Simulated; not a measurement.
# A failed many-body run on FeS2 (Marcasite)

Aim: the G0W0 gap of FeS2 (Marcasite). The first input has a fault.

Method: G0W0 on PBE, plane waves, PAW.

In doubt: one-shot GW on d or f shells is unsure, so the values of those runs are not to be relied on.

### 1. The structure

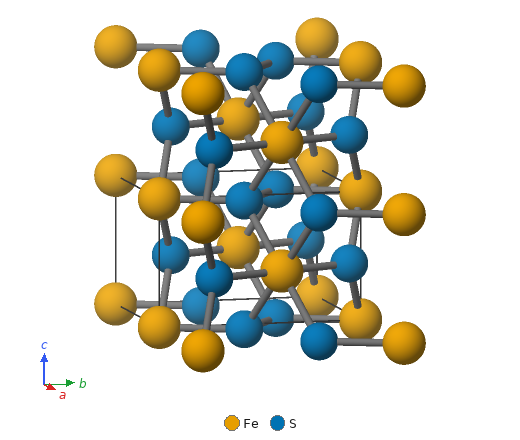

Start, viewed slightly off an axis; iron orange, sulfur blue. 2×1×2 cells are drawn. Some periodic images of atoms are drawn too.

The cell and positions come from the Crystallography Open Database and are kept as given unless a step says otherwise. The default PAW set here is soft_2. Its files were made with PBE.

### 2. First try

File input.yaml:

```yaml
crystal:
  lattice:
    - [4.4446, 0.0, 0.0]
    - [0.0, 5.4246, 0.0]
    - [0.0, 0.0, 3.3864]
  atoms:
    - { symbol: Fe, position: [0.0, 0.0, 0.0] }
    - { symbol: Fe, position: [0.5, 0.5, 0.5] }
    - { symbol: S, position: [0.2004, 0.3787, 0.0] }
    - { symbol: S, position: [0.7996, 0.6213, 0.0] }
    - { symbol: S, position: [0.7004, 0.1213, 0.5] }
    - { symbol: S, position: [0.2996, 0.8787, 0.5] }
kpoints:
  mp_grid: { grid: [4, 2, 4] }
hamiltonian:
  xc: pbe
scf:
  occupations: { method: fixed }
gw:
  n_empty_bands: 86
  ecut_chi: 60
  qp_bands: [v2, c2]
  qp_kpoints: band_edges
  screening: { model: contour_deformation }
  nbands: 50
```

Started as:

```sh
$ dft run input.yaml --threads 3 --pin off --max-ram 92160MiB --backend cpu --events-out ev --progress --plain --runs-dir out
```

Numbers of over 12 decimals in the logs are rounded to 6 here.

Output:

```text
Error: YAML parse error: error: line 25 column 3: unknown field `nbands`, expected one of n_empty_bands, n_guard_bands, ecut_chi, ecutfock_ratio, q_mesh, qp_bands, qp_kpoints, plasmon_pole_fit_frequency, screening, pair_densities, static_remainder, bse
  --> <input>:25:3
   |
23 |   qp_kpoints: band_edges
24 |   screening: { model: contour_deformation }
25 |   nbands: 50
   |   ^ unknown field `nbands`, expected one of n_empty_bands, n_guard_bands, ecut_chi, ecutfock_ratio, q_mesh, qp_bands, qp_kpoints, plasmon_pole_fit_frequency, screening, pair_densities, static_remainder, bse
```

The job ended after 0.07 s (3 threads of AMD EPYC 7R13 (Zen 3), shared host; peak memory 0.027 GiB).

**Diagnosis.**

The input was rejected at the start.

The program's message: “Error: YAML parse error: error: line 25 column 3: unknown field `nbands`, expected one of n_empty_bands, n_guard_bands, ecut_chi, ecutfock_ratio, q_mesh, qp_bands, qp_kpoints, plasmon_pole_fit_frequen …”

The fault: a keyword of another program. The key belongs to another code's input; here the screening cutoff is gw.ecut_chi and the count of bands gw.n_empty_bands.

### 3. A better input

G0W0 replaces the xc potential by the self-energy, built once from these orbitals. Only a window of levels is corrected, while the sums run over the empty bands that the input names.

Edit input.yaml of step 2 so:

```diff
@@ -13,3 +13,3 @@
 kpoints:
-  mp_grid: { grid: [4, 2, 4] }
+  mp_grid: { grid: [4, 4, 4] }
 hamiltonian:
@@ -24,2 +24 @@
   screening: { model: contour_deformation }
-  nbands: 50
```

Started as:

```sh
$ dft run input.yaml --threads 3 --pin off --max-ram 92160MiB --backend cuda --events-out ev --progress --plain --runs-dir out --devices 1 --max-vram 13GiB
```

Output:

```text
GPUs: using 1 of 1 available (devices: 1).
[...]
device memory: the entry about to start is reckoned to put 1.1 GiB on a device that reports 36.1 GiB free (of which the cap on the GPU budget leaves the run 13.0 GiB)
GPU FFT provider: cuFFT
GPU libraries: cuBLAS 13.8.2, cuFFT 12.4.0, cuSOLVER 12.3.4
Crystal: 6 atoms, lattice volume = 81.647 Å³
Basis set: ecut = 420 eV, 1607 PW (Γ)
Bands: 34, of which v1, the nominal top of the filled ones, is band 28 counted from 1 (27 counted from 0)
Symmetry: 8 space group operations
[...]
k-points: 27 of 64
[...]
GPU buffer pool allocated for 28800 grid points (all kernels)
GPU transforms: local potential and band sums: pruned to the plane-wave sphere, on 30×40×24
[...]
SCF iter   1: F=—  HF=-12572.392679 eV  |F-HF|=—  |Δ(HF+E_count)|=         —  Δρ=5.94e-3  dr2=8.93e-3  ethr=1.77e-3  ⟨swp⟩=4.8  Hψ=3294  notcnv=0  defer=95
[...]
1    29     14.0615   -23.9823    -3.8980   -29.0941  0.6821    15.3243    15.2753  root
     1    30     14.1635   -21.7924    -4.0161   -26.9086  0.6891    15.3191    15.2638  root
[...]
3    30     13.7590   -24.3026    -3.3089   -28.7747  0.6897    14.9932    14.9222  root ?
[...]
16    29     13.7827   -22.8351    -3.8456   -27.8802  0.6906    15.0282    14.9822  root ?
    16    30     13.7827   -22.8351    -3.8456   -27.8802  0.6906    15.0282    14.9822  root ?
[...]
19    29     13.5841   -21.9700    -3.9430   -27.0769  0.6977    14.8192    14.7479  root ?
    19    30     13.5841   -21.9700    -3.9430   -27.0769  0.6977    14.8192    14.7479  root ?
[...]
26    27     12.1639   -36.1849     6.8262   -30.1514  0.6429    12.9364    12.9566  root
    26    28     12.1639   -36.1849     6.8262   -30.1514  0.6429    12.9364    12.9566  root
    26    29     14.1780   -15.4124    -3.3832   -19.5476  0.7332    14.9450    14.9300  root
    26    30     14.1780   -15.4124    -3.3832   -19.5476  0.7332    14.9450    14.9300  root
[key lines of the parts left out:]
SCF converged after 8 iterations
Free energy (F): -12572.389823 eV
Fermi energy:    12.475296 eV
```

It took 12 s on 1 × NVIDIA H100 80GB HBM3 (shared by 6 runs) with 3 threads; peak memory 1.2 GiB.

Reading the cycles: dr2 is the Hartree energy of the density residual (eV), the measure of convergence; HF is the Harris–Foulkes estimate of the energy, which meets the free energy F at convergence.

Numbers from this step:

* bands summed: 114
* RPA ε∞ on this mesh (eigenvalues): 18.97, 20.08, 21.42
* plane waves in the screening matrix: 83
* q-points in the mesh: 64
* G0W0 gap on the mesh: 1.087 eV
* k of the valence top: 0.25, 0, 0.25
* k of the conduction bottom: 0, 0, 0
* starting gap on the mesh: 0.8874 eV
* Z at the valence top: 0.6709
* Z at the conduction bottom: 0.7593
* least direct G0W0 gap on the computed points: 1.329 eV

The gap on the mesh goes from 0.89 eV to 1.09 eV, a correction of +0.20 eV, though a band edge has moved to another state.

### 4. Outcome

```yaml
first_try: refused after 0.07 s
better_run: G0W0 gap on the mesh 1.09 eV (4×4×4 mesh, 86 empty bands, screening to 60 eV)
```

In words: The second run differs in: mesh and nbands. Bands and cutoff are finite, so the gap is not at the basis limit. The miss can reach some tenths of an eV and take either sign; the mesh is an error of its own. The 4×4×4 mesh is coarse for this cell (its supercell is 14 Å along the shortest edge). The RPA ε∞ on it, from the PBE start, is 18.97, 20.08 and 21.42; such meshes misread the long-range screening, most where the gap is narrow. The runs have no spin polarisation. For a closed low-spin shell that is the natural state; where a d or f shell is open it is a constraint, and the gap is then not the crystal's own. With d states at the gap, one-shot GW leans hard on its start.

[Paths, hosts, dates, memory and timing lines, banners, echoed tables and standing remarks are left out of the program output.]

[Logs are printed without paths, hosts, clocks, repeated set-up lines and the standing remarks that a program may print on its own settings, such as how far it seeks lower states.]

[Runs of the session that timed out or met a known fault of the program may be left out.]

[Cells called generated may have been cut or substituted from an entry of the Crystallography Open Database or the Materials Project.]

[Hosts, paths, dates, database ids (printed as entryN), source tags and the programs' standing remarks are cut or masked in the printed files.]
